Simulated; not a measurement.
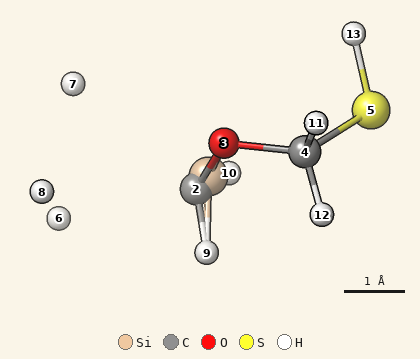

*The structure (ball-and-stick view, seen at a tilt; atoms are numbered from 1 in the order of the input). Sticks are drawn by distance; a stretched bond gets none, so the picture shows separate pieces.*

Bond lengths as drawn: C–H 1.09 to 1.10 Å, C–O 1.39 to 1.41 Å, C–S 1.82 Å, C–Si 0.31 Å, H–S 1.34 Å, H–Si 0.88 to 1.31 Å and O–Si 1.35 Å.

## Run report: C2H8OSSi, single-point calculation

- system: C2H8OSSi
- method: RHF, mp2/cc-pVTZ-DK

Some settings of this run were made unusual or wrong on purpose. The geometry comes from this level: PBE0-D4/def2-TZVP. Figures and captions count atoms from 1; the log counts them from 0 in places.

### Input file
```yaml
crystal:
  periodic: [false, false, false]
  atoms:
    - {symbol: Si, position_ang: [-0.174795, 0.508120, -0.176166]}
    - {symbol: C, position_ang: [-0.474795, 0.458120, -0.226166]}
    - {symbol: O, position_ang: [0.153141, -0.772399, 0.079144]}
    - {symbol: C, position_ang: [1.105523, -1.172638, -0.851101]}
    - {symbol: S, position_ang: [2.615588, -0.158760, -0.908365]}
    - {symbol: H, position_ang: [-2.370225, 2.152507, 0.792617]}
    - {symbol: H, position_ang: [-1.009173, 1.007092, 2.441493]}
    - {symbol: H, position_ang: [-2.739941, -0.199437, 1.245614]}
    - {symbol: H, position_ang: [-0.990121, 0.397118, -1.197339]}
    - {symbol: H, position_ang: [0.270639, 1.261140, -0.308160]}
    - {symbol: H, position_ang: [1.373695, -2.199768, -0.609027]}
    - {symbol: H, position_ang: [0.710665, -1.134434, -1.874560]}
    - {symbol: H, position_ang: [3.085295, -0.538724, 0.290524]}
basis:
  gaussian: {orbitals: cc-pVTZ-DK}
hamiltonian: {xc: {name: HF}}
correlation: {method: mp2}
output: {forces: true}
```

Command:
```bash
dft run in.yaml --threads 4 --pin off --events-out ev --progress --plain --max-ram 10444MiB
```

### The program's output
```
Functional definition: HF
  name "HF"
  cite "Fock, Z. Phys. 61, 126 (1930) doi:10.1007/BF01340294"
  parent pbe
  exchange = exact_x
  correlation = 0
1518 factors; integrals over basis functions are off by at most 1.0e-3 eV
mean field evaluation 1: about -21946.7724 eV, gradient 1.8e2 eV
mean field evaluation 2: about -21948.2141 eV, gradient 1.7e2 eV
mean field evaluation 4: about -22004.5708 eV, gradient 3.6e1 eV
mean field evaluation 8: about -22010.5359 eV, gradient 8.1e-1 eV
mean field evaluation 16: about -22010.6178 eV, gradient 2.3e-6 eV
mean field evaluation 32: about -21998.4629 eV, gradient 1.5e1 eV
mean field evaluation 64: about -21963.3425 eV, gradient 1.3e2 eV
mean field evaluation 96: about -21986.8992 eV, gradient 2.6e1 eV
mean field evaluation 128: about -21946.7768 eV, gradient 1.8e2 eV
a density is far from that of the atoms, so the factors are made again for it
1628 factors; integrals over basis functions are off by at most 1.1e-3 eV
mean field evaluation 160: about -22010.6176 eV, gradient 2.6e-1 eV
mean field evaluation 192: about -22010.0090 eV, gradient 7.4e-1 eV
mean field evaluation 224: about -21956.8462 eV, gradient 1.4e2 eV
mean field evaluation 256: about -22009.5293 eV, gradient 3.0e0 eV
mean field -22010.61806965 eV, -808.8752947270 hartree, gradient 8.2e-6 eV, S^2 0.000000; 7 other end points of the search recorded, 0 dependent functions left out; unrestricted orbitals would lower it
mean field evaluation 288: about -22010.4725 eV, gradient 1.7e1 eV
unrestricted determinant -22014.53574889 eV, -809.0192667835 hartree, S^2 1.7388
13 core orbitals not correlated: weight in the atoms' cores, before any rotation towards them, 0.780 or more for the frozen orbitals, at most 0.073 for the correlated occupied ones
reference -22010.61806965 eV, -808.8752947270 hartree; 16, 16 occupied and 241, 241 virtual orbitals, 1628 factors
second order -25.44154956 eV of doubles, -0.00000000 eV of singles
the calculation of the forces begins
Total energy: -22036.05961921 eV, -809.8102544283 hartree
Relativity: scalar
Atom 0 at    -0.174795     0.508120    -0.176166 Å, force  6480.611842  1028.886342  1089.913701 eV/Å
Atom 1 at    -0.474795     0.458120    -0.226166 Å, force -6529.395291 -1043.825618 -1085.102524 eV/Å
Atom 2 at     0.153141    -0.772399     0.079144 Å, force    16.112137   -19.101507     5.362752 eV/Å
Atom 3 at     1.105523    -1.172638    -0.851101 Å, force     3.135002    -2.917419    -0.358049 eV/Å
Atom 4 at     2.615588    -0.158760    -0.908365 Å, force     0.334245    -0.145066    -0.172021 eV/Å
Atom 5 at    -2.370225     2.152507     0.792617 Å, force     0.497311    -1.835962     0.262069 eV/Å
Atom 6 at    -1.009173     1.007092     2.441493 Å, force     1.350973     0.617411    -1.140384 eV/Å
Atom 7 at    -2.739941    -0.199437     1.245614 Å, force    -0.253604     0.635158    -1.142164 eV/Å
Atom 8 at    -0.990121     0.397118    -1.197339 Å, force     2.577242     0.163018    -0.603721 eV/Å
Atom 9 at     0.270639     1.261140    -0.308160 Å, force    25.476642    37.153029    -6.719746 eV/Å
Atom 10 at     1.373695    -2.199768    -0.609027 Å, force     0.023618     0.084515    -0.400908 eV/Å
Atom 11 at     0.710665    -1.134434    -1.874560 Å, force    -0.344813     0.236144     0.194462 eV/Å
Atom 12 at     3.085295    -0.538724     0.290524 Å, force    -0.125304     0.049955    -0.093466 eV/Å
Dipole moment:     1.083036    -0.707466    -1.450320 e Å
```

### What the run reported

- outcome: converged
- total energy: −22036.0596 eV
- mean-field energy: −22010.6181 eV
- SCF solution under orbital rotations: stable within restricted orbitals
- largest force (length of the vector): 6700.748 eV/Å
- dipole moment: 9.33 D
- hardware: 4 threads of Arm Neoverse V2, 23 GiB of memory available, shared host
- wall time: 47 s (CPU time 3 min)
- peak memory: 0.87 GiB

This input holds a deliberate fault: two atoms are placed far too close. The run converged all the same; its numbers are those of the faulty input and shouldn't be used.
